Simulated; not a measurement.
**AlN (P6_3mc): Mg_i (void), q = 0**

Wanted: the geometry of Mg_i (void) at charge 0 in AlN (P6_3mc), and the states that it brings. We take a cell of 72 host atoms with 1 Mg put in.

Main program and level: unnamed code; plane-wave PAW DFT, r2SCAN; relaxation and single points of a defect supercell.

**1. Set-up**

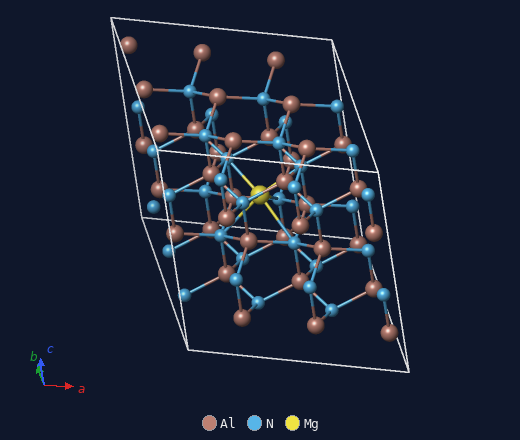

Start, viewed from a free direction; aluminium pink, nitrogen blue, magnesium yellow. Bonds to atoms that aren't drawn are left out.

The cell holds 73 atoms: 36 Al, 36 N and 1 Mg. Cell: a = 9.320 Å, b = 9.320 Å, c = 9.956 Å, α = 90.0°, β = 90.0°, γ = 120.0°. It derives from AlN (space group P6_3mc). Nearest the centre at fractional (0.667, 0.667, 0.345): Mg73 at 0.00 Å, Al65 at 2.03 Å, N67 at 2.03 Å, Al41 at 2.03 Å, N43 at 2.03 Å, N35 at 2.03 Å, Al33 at 2.03 Å, Al66 at 2.36 Å.

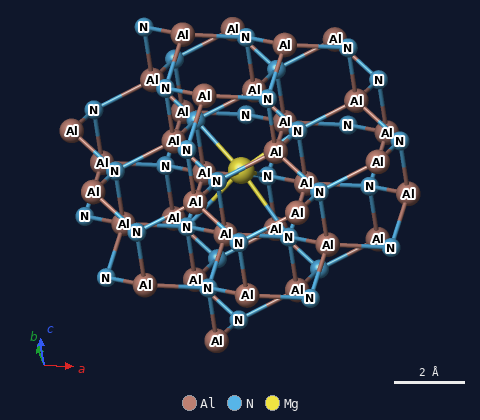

The atoms within 5 Å of the centre.

As a file:

```xyz
73
Lattice="9.3196 0.0000 0.0000 -4.6598 8.0710 0.0000 0.0000 0.0000 9.9565" Properties=species:S:1:pos:R:3 pbc="T T T"
Al    1.5533    0.8968    2.4852
Al    0.0000    1.7936    4.9743
N     1.5533    0.8968    4.3848
N     0.0000    1.7936    1.8957
Al    1.5533    0.8968    7.4634
Al    0.0000    1.7936    9.9525
N     1.5533    0.8968    9.3631
N     0.0000    1.7936    6.8739
Al    0.0000    3.5871    2.4852
Al   -1.5533    4.4839    4.9743
N     0.0000    3.5871    4.3848
N    -1.5533    4.4839    1.8957
Al    0.0000    3.5871    7.4634
Al   -1.5533    4.4839    9.9525
N     0.0000    3.5871    9.3631
N    -1.5533    4.4839    6.8739
Al   -1.5533    6.2774    2.4852
Al   -3.1065    7.1742    4.9743
N    -1.5533    6.2774    4.3848
N    -3.1065    7.1742    1.8957
Al   -1.5533    6.2774    7.4634
Al   -3.1065    7.1742    9.9525
N    -1.5533    6.2774    9.3631
N    -3.1065    7.1742    6.8739
Al    4.6598    0.8968    2.4852
Al    3.1065    1.7936    4.9743
N     4.6598    0.8968    4.3848
N     3.1065    1.7936    1.8957
Al    4.6598    0.8968    7.4634
Al    3.1065    1.7936    9.9525
N     4.6598    0.8968    9.3631
N     3.1065    1.7936    6.8739
Al    3.1065    3.5871    2.4852
Al    1.5533    4.4839    4.9743
N     3.1065    3.5871    4.3848
N     1.5533    4.4839    1.8957
Al    3.1065    3.5871    7.4634
Al    1.5533    4.4839    9.9525
N     3.1065    3.5871    9.3631
N     1.5533    4.4839    6.8739
Al    1.5533    6.2774    2.4852
Al    0.0000    7.1742    4.9743
N     1.5533    6.2774    4.3848
N     0.0000    7.1742    1.8957
Al    1.5533    6.2774    7.4634
Al    0.0000    7.1742    9.9525
N     1.5533    6.2774    9.3631
N     0.0000    7.1742    6.8739
Al    7.7663    0.8968    2.4852
Al    6.2130    1.7936    4.9743
N     7.7663    0.8968    4.3848
N     6.2130    1.7936    1.8957
Al    7.7663    0.8968    7.4634
Al    6.2130    1.7936    9.9525
N     7.7663    0.8968    9.3631
N     6.2130    1.7936    6.8739
Al    6.2130    3.5871    2.4852
Al    4.6598    4.4839    4.9743
N     6.2130    3.5871    4.3848
N     4.6598    4.4839    1.8957
Al    6.2130    3.5871    7.4634
Al    4.6598    4.4839    9.9525
N     6.2130    3.5871    9.3631
N     4.6598    4.4839    6.8739
Al    4.6598    6.2774    2.4852
Al    3.1065    7.1742    4.9743
N     4.6598    6.2774    4.3848
N     3.1065    7.1742    1.8957
Al    4.6598    6.2774    7.4634
Al    3.1065    7.1742    9.9525
N     4.6598    6.2774    9.3631
N     3.1065    7.1742    6.8739
Mg    3.1065    5.3807    3.4350
```

The host's dielectric constants go in as inputs: (4.49, 4.49, 4.72) for the electrons alone, (8.15, 8.15, 9.65) with the ions, computed on the host (DFPT, PBEsol, on the r2SCAN cell), and a cell off the functional's own equilibrium shifts the ionic part.

The cell's shortest repeat is 9.3 Å.

**2. Relaxation, r2SCAN**

Each atom starts 0.05 Å or so off its site in a random direction: a symmetric start keeps its symmetry, and would miss off-centre moves and Jahn–Teller distortions. Forces are taken at one point at (¼, ¼, ¼).

Input file q0.relax/input.yaml:

```yaml
crystal:
  lattice:
    - [9.31956554, 9.0e-08, 0.0]
    - [-4.65978284, 8.07098046, 0.0]
    - [0.0, 0.0, 9.95647772]
  atoms:
    - { symbol: Al, position: [0.22222222, 0.11111111, 0.24960167] }
    - { symbol: Al, position: [0.11111111, 0.22222222, 0.49960167] }
    - { symbol: "N", position: [0.22222222, 0.11111111, 0.44039833] }
    - { symbol: "N", position: [0.11111111, 0.22222222, 0.19039833] }
    - { symbol: Al, position: [0.22222222, 0.11111111, 0.74960167] }
    - { symbol: Al, position: [0.11111111, 0.22222222, 0.99960167] }
    - { symbol: "N", position: [0.22222222, 0.11111111, 0.94039833] }
    - { symbol: "N", position: [0.11111111, 0.22222222, 0.69039833] }
    - { symbol: Al, position: [0.22222222, 0.44444444, 0.24960167] }
    - { symbol: Al, position: [0.11111111, 0.55555556, 0.49960167] }
    - { symbol: "N", position: [0.22222222, 0.44444444, 0.44039833] }
    - { symbol: "N", position: [0.11111111, 0.55555556, 0.19039833] }
    - { symbol: Al, position: [0.22222222, 0.44444444, 0.74960167] }
    - { symbol: Al, position: [0.11111111, 0.55555556, 0.99960167] }
    - { symbol: "N", position: [0.22222222, 0.44444444, 0.94039833] }
    - { symbol: "N", position: [0.11111111, 0.55555556, 0.69039833] }
    - { symbol: Al, position: [0.22222222, 0.77777778, 0.24960167] }
    - { symbol: Al, position: [0.11111111, 0.88888889, 0.49960167] }
    - { symbol: "N", position: [0.22222222, 0.77777778, 0.44039833] }
    - { symbol: "N", position: [0.11111111, 0.88888889, 0.19039833] }
    - { symbol: Al, position: [0.22222222, 0.77777778, 0.74960167] }
    - { symbol: Al, position: [0.11111111, 0.88888889, 0.99960167] }
    - { symbol: "N", position: [0.22222222, 0.77777778, 0.94039833] }
    - { symbol: "N", position: [0.11111111, 0.88888889, 0.69039833] }
    - { symbol: Al, position: [0.55555556, 0.11111111, 0.24960167] }
    - { symbol: Al, position: [0.44444444, 0.22222222, 0.49960167] }
    - { symbol: "N", position: [0.55555556, 0.11111111, 0.44039833] }
    - { symbol: "N", position: [0.44444444, 0.22222222, 0.19039833] }
    - { symbol: Al, position: [0.55555556, 0.11111111, 0.74960167] }
    - { symbol: Al, position: [0.44444444, 0.22222222, 0.99960167] }
    - { symbol: "N", position: [0.55555556, 0.11111111, 0.94039833] }
    - { symbol: "N", position: [0.44444444, 0.22222222, 0.69039833] }
    - { symbol: Al, position: [0.55555556, 0.44444444, 0.24960167] }
    - { symbol: Al, position: [0.44444444, 0.55555556, 0.49960167] }
    - { symbol: "N", position: [0.55555556, 0.44444444, 0.44039833] }
    - { symbol: "N", position: [0.44444444, 0.55555556, 0.19039833] }
    - { symbol: Al, position: [0.55555556, 0.44444444, 0.74960167] }
    - { symbol: Al, position: [0.44444444, 0.55555556, 0.99960167] }
    - { symbol: "N", position: [0.55555556, 0.44444444, 0.94039833] }
    - { symbol: "N", position: [0.44444444, 0.55555556, 0.69039833] }
    - { symbol: Al, position: [0.55555556, 0.77777778, 0.24960167] }
    - { symbol: Al, position: [0.44444444, 0.88888889, 0.49960167] }
    - { symbol: "N", position: [0.55555556, 0.77777778, 0.44039833] }
    - { symbol: "N", position: [0.44444444, 0.88888889, 0.19039833] }
    - { symbol: Al, position: [0.55555556, 0.77777778, 0.74960167] }
    - { symbol: Al, position: [0.44444444, 0.88888889, 0.99960167] }
    - { symbol: "N", position: [0.55555556, 0.77777778, 0.94039833] }
    - { symbol: "N", position: [0.44444444, 0.88888889, 0.69039833] }
    - { symbol: Al, position: [0.88888889, 0.11111111, 0.24960167] }
    - { symbol: Al, position: [0.77777778, 0.22222222, 0.49960167] }
    - { symbol: "N", position: [0.88888889, 0.11111111, 0.44039833] }
    - { symbol: "N", position: [0.77777778, 0.22222222, 0.19039833] }
    - { symbol: Al, position: [0.88888889, 0.11111111, 0.74960167] }
    - { symbol: Al, position: [0.77777778, 0.22222222, 0.99960167] }
    - { symbol: "N", position: [0.88888889, 0.11111111, 0.94039833] }
    - { symbol: "N", position: [0.77777778, 0.22222222, 0.69039833] }
    - { symbol: Al, position: [0.88888889, 0.44444444, 0.24960167] }
    - { symbol: Al, position: [0.77777778, 0.55555556, 0.49960167] }
    - { symbol: "N", position: [0.88888889, 0.44444444, 0.44039833] }
    - { symbol: "N", position: [0.77777778, 0.55555556, 0.19039833] }
    - { symbol: Al, position: [0.88888889, 0.44444444, 0.74960167] }
    - { symbol: Al, position: [0.77777778, 0.55555556, 0.99960167] }
    - { symbol: "N", position: [0.88888889, 0.44444444, 0.94039833] }
    - { symbol: "N", position: [0.77777778, 0.55555556, 0.69039833] }
    - { symbol: Al, position: [0.88888889, 0.77777778, 0.24960167] }
    - { symbol: Al, position: [0.77777778, 0.88888889, 0.49960167] }
    - { symbol: "N", position: [0.88888889, 0.77777778, 0.44039833] }
    - { symbol: "N", position: [0.77777778, 0.88888889, 0.19039833] }
    - { symbol: Al, position: [0.88888889, 0.77777778, 0.74960167] }
    - { symbol: Al, position: [0.77777778, 0.88888889, 0.99960167] }
    - { symbol: "N", position: [0.88888889, 0.77777778, 0.94039833] }
    - { symbol: "N", position: [0.77777778, 0.88888889, 0.69039833] }
    - { symbol: Mg, position: [0.666667, 0.666667, 0.345] }
  host:
    repeats: [3, 3, 2]
    atoms:
      - { symbol: Al, position: [0.66666667, 0.33333333, 0.49920333] }
      - { symbol: Al, position: [0.33333333, 0.66666667, 0.99920333] }
      - { symbol: "N", position: [0.66666667, 0.33333333, 0.88079667] }
      - { symbol: "N", position: [0.33333333, 0.66666667, 0.38079667] }
basis:
  ecutwfc: 500
  xc_grid: 2
hamiltonian:
  xc: r2scan
  pseudopotentials: { kind: paw, paw: { folder: soft_1 } }
kpoints:
  mp_grid: { grid: [1, 1, 1], shift: [0.25, 0.25, 0.25] }
scf:
  occupations: { method: fixed }
  max_iter: 80
output:
  forces: true
  charged_corrections:
    epsilon: [4.49, 4.49, 4.72]
    static_epsilon: [8.15, 8.15, 9.65]
    defect_position: [0.666667, 0.666667, 0.345]
relax:
  f_tol: 0.02
  max_steps: 80
  random_displacement: { amplitude: 0.05, seed: 3210 }
checkpoint:
  write: "../q0.relax.run"
  compress: false
  write_wavefunctions: true
  write_every: 100000
```

Command:

```
$ dft run input.yaml --threads 4 --pin off --max-ram 7536MiB --backend cpu --events-out ev --progress --plain --runs-dir out
```

Numbers of over 12 decimals in the logs are rounded to 6 here.

The log of the run:

```text
[... repeated set-up lines and file paths are left out, and long positions are rounded to six places ...]
Engine: dft, aarch64-unknown-linux-gnu
Pseudopotentials: kind: paw
Pseudopotential: Al, paw, valence charge 3, recommended cutoff 500 eV (meta_gga), soft_1/Al.paw
Pseudopotential: N, paw, valence charge 5, recommended cutoff 500 eV (meta_gga), soft_1/N.paw
Pseudopotential: Mg, paw, valence charge 10, recommended cutoff 500 eV (meta_gga), soft_1/Mg.paw
Functional definition: r2SCAN
  parameter k0 = 0.174
  parameter k1 = 0.065
  parameter a1 = 4.9479
  exchange = r2scan_x(k0 = k0, k1 = k1, a1 = a1)
  correlation = r2scan_c
Crystal: 73 atoms, lattice volume = 748.907 Å³
Basis set: ecut = 500 eV, 18913 PW (Γ), exchange–correlation on 144×144×150 points (8 copies of the dense FFT grid, shifted against one another)
Bands: 222, of which v1, the nominal top of the filled ones, is band 149 counted from 1 (148 counted from 0)
Symmetry: 1 space group operations
k-points: 1
Non-local potential: Al, projectors of the file, l = 0: 2, l = 1: 2, l = 2: 1
Non-local potential: N, projectors of the file, l = 0: 2, l = 1: 2, l = 2: 1
Non-local potential: Mg, projectors of the file, l = 0: 3, l = 1: 2, l = 2: 1
PAW form: soft (Blöchl's): semilocal exchange-correlation on the pseudo side does not see the compensation charge
PAW frozen core: Al, regenerated for the run's functional (the file was generated under x = pbe(κ = 0.804, μ = 0.219515), c = pbe(β = 0.066725))
PAW frozen core: N, regenerated for the run's functional (the file was generated under x = pbe(κ = 0.804, μ = 0.219515), c = pbe(β = 0.066725))
PAW frozen core: Mg, regenerated for the run's functional (the file was generated under x = pbe(κ = 0.804, μ = 0.219515), c = pbe(β = 0.066725))
PAW one-centre angular grid: Al, 302 points (default); XC on 160 Gauss nodes
PAW one-centre angular grid: N, 302 points (default); XC on 160 Gauss nodes
PAW one-centre angular grid: Mg, 302 points (default); XC on 224 Gauss nodes
Initial density: superposition of atomic densities (chi_scale 0.1, normalization cell, long waves kept (reshape's long-wave potential 0.40 eV rms))
Initial wavefunctions: pseudopotential atomic-orbital guess
Functional: x = r2scan, c = r2scan; τ floored in thin density (d = 2e-4 eV/Å³)
SCF iter   1: F=—  HF=-35375.004267 eV  |F-HF|=—  |Δ(HF+E_count)|=         —  Δρ=1.33e-1  dr2=1.73e2  dr2_τ=1.92e1  ethr=3.10e-3  ⟨swp⟩=5.0  Hψ=721  notcnv=0  defer=70
preconditioner: auto → Resta (q_TF=auto, 2.340 Å⁻¹)  ε∞=3.3  [insulator: Δε(μ)=1.372 eV  Ē_g=15.173 eV  n_scr=162 (ndim 8)  ℏωp=23.1 eV  f_vac=0.000  ε∞_Penn≈3.3]
SCF iter   2: F=—  HF=-35332.385170 eV  |F-HF|=—  |Δ(HF+E_count)|=    4.26e1  Δρ=4.71e-2  dr2=1.30e1  dr2_τ=3.60e0  ethr=3.10e-3  ⟨swp⟩=4.0  Hψ=390  notcnv=0  defer=69
SCF iter   3: F=—  HF=-35335.853476 eV  |F-HF|=—  |Δ(HF+E_count)|=    3.47e0  Δρ=2.38e-2  dr2=2.95e0  dr2_τ=1.67e-1  ethr=3.10e-3  ⟨swp⟩=3.0  Hψ=379  notcnv=0  defer=70
SCF iter   4: F=—  HF=-35336.467760 eV  |F-HF|=—  |Δ(HF+E_count)|=   6.14e-1  Δρ=1.19e-2  dr2=3.45e0  dr2_τ=7.72e-2  ethr=9.90e-4  ⟨swp⟩=4.0  Hψ=305  notcnv=0  defer=71
SCF iter   5: F=—  HF=-35336.180980 eV  |F-HF|=—  |Δ(HF+E_count)|=   2.87e-1  Δρ=2.82e-3  dr2=1.24e-1  dr2_τ=4.82e-3  ethr=9.90e-4  ⟨swp⟩=3.0  Hψ=159  notcnv=0  defer=71
SCF iter   6: F=—  HF=-35336.180803 eV  |F-HF|=—  |Δ(HF+E_count)|=   1.77e-4  Δρ=1.07e-3  dr2=1.51e-2  dr2_τ=6.08e-4  ethr=4.16e-5  ⟨swp⟩=2.0  Hψ=234  notcnv=0  defer=71
SCF iter   7: F=—  HF=-35336.180741 eV  |F-HF|=—  |Δ(HF+E_count)|=   6.14e-5  Δρ=3.32e-4  dr2=8.62e-4  dr2_τ=6.76e-5  ethr=5.07e-6  ⟨swp⟩=4.0  Hψ=303  notcnv=0  defer=71
SCF iter   8: F=—  HF=-35336.180371 eV  |F-HF|=—  |Δ(HF+E_count)|=   3.70e-4  Δρ=1.29e-4  dr2=3.00e-4  dr2_τ=1.13e-5  ethr=2.89e-7  ⟨swp⟩=2.0  Hψ=333  notcnv=0  defer=71
SCF iter   9: F=-35336.180342 eV  HF=-35336.180345 eV  |F-HF|=2.87e-6  |Δ(HF+E_count)|=   2.63e-5  Δρ=2.81e-5  dr2=6.43e-6  dr2_τ=9.41e-7  ethr=3.36e-9  ⟨swp⟩=4.0  Hψ=787  notcnv=0
SCF 1 converged in 9 iterations: F = -35336.180342 eV  dr2 = 6.43e-6
  greatest PAW one-centre occupation: 1.000 electrons in one spin orbital (limit 2), on the Mg atom at site 72 (counted from 0), in its partial waves of l = 0
relax step   1: F+E_penalty+E_count = -35336.18034170 eV  Δ(F+E_penalty+E_count) = +0.000e0 eV  max|allowed force component| = 6.722e0 eV/Å  Δτ_max = 0.0000 Å  (9 SCF iters, dr2 threshold 1.00e-5 eV, accepted)
[...]
relax step   2: F+E_penalty+E_count = -35340.36802020 eV  Δ(F+E_penalty+E_count) = -4.188e0 eV  max|allowed force component| = 3.422e0 eV/Å  Δτ_max = 0.1469 Å  (6 SCF iters, dr2 threshold 1.00e-4 eV, accepted)
relax step   3: F+E_penalty+E_count = -35342.33871634 eV  Δ(F+E_penalty+E_count) = -1.971e0 eV  max|allowed force component| = 1.300e0 eV/Å  Δτ_max = 0.1951 Å  (6 SCF iters, dr2 threshold 1.00e-4 eV, accepted)
relax step   4: F+E_penalty+E_count = -35342.42984779 eV  Δ(F+E_penalty+E_count) = -9.113e-2 eV  max|allowed force component| = 1.371e0 eV/Å  Δτ_max = 0.2000 Å  (6 SCF iters, dr2 threshold 1.00e-4 eV, accepted)
relax step   5: F+E_penalty+E_count = -35342.91178950 eV  Δ(F+E_penalty+E_count) = -4.819e-1 eV  max|allowed force component| = 7.862e-1 eV/Å  Δτ_max = 0.1482 Å  (6 SCF iters, dr2 threshold 1.00e-4 eV, accepted)
relax step   6: F+E_penalty+E_count = -35343.07704043 eV  Δ(F+E_penalty+E_count) = -1.653e-1 eV  max|allowed force component| = 2.716e-1 eV/Å  Δτ_max = 0.0592 Å  (5 SCF iters, dr2 threshold 1.00e-4 eV, accepted)
relax step   7: F+E_penalty+E_count = -35343.09440126 eV  Δ(F+E_penalty+E_count) = -1.736e-2 eV  max|allowed force component| = 2.378e-1 eV/Å  Δτ_max = 0.0296 Å  (5 SCF iters, dr2 threshold 8.80e-6 eV, accepted)
relax step   8: F+E_penalty+E_count = -35343.10266653 eV  Δ(F+E_penalty+E_count) = -8.265e-3 eV  max|allowed force component| = 6.557e-2 eV/Å  Δτ_max = 0.0254 Å  (5 SCF iters, dr2 threshold 6.74e-6 eV, accepted)
relax step   9: F+E_penalty+E_count = -35343.10417210 eV  Δ(F+E_penalty+E_count) = -1.506e-3 eV  max|allowed force component| = 2.934e-2 eV/Å  Δτ_max = 0.0053 Å  (6 SCF iters, accepted)
[...]
relax step  10: F+E_penalty+E_count = -35343.10449203 eV  Δ(F+E_penalty+E_count) = -3.199e-4 eV  max|allowed force component| = 1.621e-2 eV/Å  Δτ_max = 0.0019 Å  (5 SCF iters, accepted)
NSCF: frozen V_eff on 1 k-points
the band table was solved once a step of the walk had ended and its energy, with any forces and stress, was formed, with the checks that follow a solve (1215 applications of the Hamiltonian). They found nothing against the state; [...]
iter 1 solved again at ethr=7.81e-12 eV; its pass at ethr=3.10e-3 eV (dr2=2.33e-8 eV) is discarded
SCF iter   1: F=—  HF=-35343.104492 eV  |F-HF|=—  |Δ(HF+E_count)|=         —  Δρ=1.69e-6  dr2=2.32e-8  dr2_τ=3.04e-9  ethr=7.81e-12  ⟨swp⟩=1.0  Hψ=619  notcnv=0
SCF iter   2: F=-35343.104492 eV  HF=-35343.104492 eV  |F-HF|=2.55e-9  |Δ(HF+E_count)|=  8.73e-10  Δρ=8.33e-7  dr2=5.56e-9  dr2_τ=4.21e-10  ethr=7.79e-12  ⟨swp⟩=3.0  Hψ=490  notcnv=0
SCF 11 converged in 2 iterations: F = -35343.104492 eV  dr2 = 5.56e-9
NSCF: frozen V_eff on 1 k-points
the band table was solved once a step of the walk had ended and its energy, with any forces and stress, was formed, with the checks that follow a solve (796 applications of the Hamiltonian). They found nothing against the state; [...]
SCF converged after 2 iterations
Free energy (F): -35343.104492 eV
Harris-Foulkes:  -35343.104492 eV  (|F-HF|=2.55e-9)
Internal energy: -35343.104492 eV  (E = F + TS)
E sigma→0 (E₀):  -35343.104492 eV
Fermi energy:    11.428874 eV
--- Per-component energies (eV) ---
  E_band       = 137.221529
  E_kinetic    = 5769.352840
  E_local      = -9679.086686  (includes V_loc(G=0)·N_el)
  E_nonlocal   = 1768.334813
  E_hartree    = 3640.850247
  E_xc         = -3499.628464
  E_vxc        = -4291.485868  (∫ρ·V_xc dr)
  E_paw        = -22082.643259  (= ΣΔE_a)
  E_vpaw       = -940.803018  (= ΣTr[D̂ρ^β])
  E_aug_tail   = 0.000268  (compensation charges beyond the density's cutoff)
  E_vtau       = 229.208636  (kinetic-family band-sum trace: ∫τ·v_τ [+ j·A + Jᵃ·Aᵃ] dr)
  E_ewald      = -11257.029817
  E_core_change = -3.254432  (= ΣΔE_core)
  E_smearing   = -0.000000  (= −TS)
  E_closure    = 0.000000  (closes the sum)
  Σ components = -35343.104492   (vs F -35343.104492, Δ=0.00e0)
--- Forces (eV/Å), atoms counted from 1 ---
  atom   1  Al     0.00142347    -0.00336054    -0.00349315
  atom   2  Al    -0.00228431    -0.00012598     0.00160221
  [... 30 atoms left out ...]
  atom  33  Al     0.00387281    -0.00138434     0.00423652
  [... 1 atom left out ...]
  atom  35  N      0.00174085     0.00577492     0.00622077
  [... 5 atoms left out ...]
  atom  41  Al    -0.00208657    -0.00355719    -0.00374172
  [... 1 atom left out ...]
  atom  43  N     -0.01053036    -0.00280545    -0.00876210
  [... 16 atoms left out ...]
  atom  60  N     -0.00242465    -0.00357275    -0.00120263
  [... 4 atoms left out ...]
  atom  65  Al     0.00317575    -0.00304800    -0.00031856
  atom  66  Al     0.00079958    -0.00002917     0.01444479
  atom  67  N      0.00885704    -0.00447309    -0.00909341
  atom  68  N      0.00010062    -0.00267015     0.00127644
  [... 4 atoms left out ...]
  atom  73  Mg    -0.00362097     0.01620026    -0.00058018
  max |Σ_I F_I| component: 6.88e-2 eV/Å
--- Band table (eV) ---
  k-point 0: bands = ["-69.3525", "-34.4922", "-34.4906", "-34.4766", [... 214 left out ...] "18.1034", "18.1529", "18.3463", "18.4503"]
--- Relaxed structure (10 steps of the walk, 10 accepted, 0 SCFs on fresh bases) ---
  F+E_penalty+E_count = -35343.10449203 eV   max|allowed force component| = 1.621e-2 eV/Å
  atoms:
    - { symbol: Al, position: [0.222427, 0.110321, 0.251070] }
    - { symbol: Al, position: [0.110469, 0.222414, 0.501906] }
    [... 30 atoms left out ...]
    - { symbol: Al, position: [0.541927, 0.417405, 0.230379] }
    [... 1 atom left out ...]
    - { symbol: N, position: [0.548748, 0.431334, 0.421195] }
    [... 5 atoms left out ...]
    - { symbol: Al, position: [0.542761, 0.790896, 0.230687] }
    [... 1 atom left out ...]
    - { symbol: N, position: [0.550052, 0.784148, 0.421691] }
    [... 16 atoms left out ...]
    - { symbol: N, position: [0.775122, 0.557509, 0.190908] }
    [... 4 atoms left out ...]
    - { symbol: Al, position: [0.915171, 0.790582, 0.230993] }
    - { symbol: Al, position: [0.768992, 0.871483, 0.518124] }
    - { symbol: N, position: [0.900512, 0.783225, 0.421884] }
    - { symbol: N, position: [0.775215, 0.882734, 0.190992] }
    [... 4 atoms left out ...]
    - { symbol: Mg, position: [0.666105, 0.665732, 0.344087] }
```

The job ended after 1.9 min (4 threads of Arm Neoverse V2, shared host; peak memory 1.6 GiB).

(Continued in part 2 of 2.)

[Logs are printed without paths, hosts, clocks, repeated set-up lines and the standing remarks that a program may print on its own settings, such as how far it seeks lower states.]

[Hosts, paths, dates, database ids (printed as entryN), source tags and the programs' standing remarks are cut or masked in the printed files.]

[A defect's name tells the site on which it was built; relaxed atoms can leave that site.]

[For some hosts the program warned that the k-mesh of the response run may be too coarse for force constants and the static dielectric constant; such warnings are not shown here.]
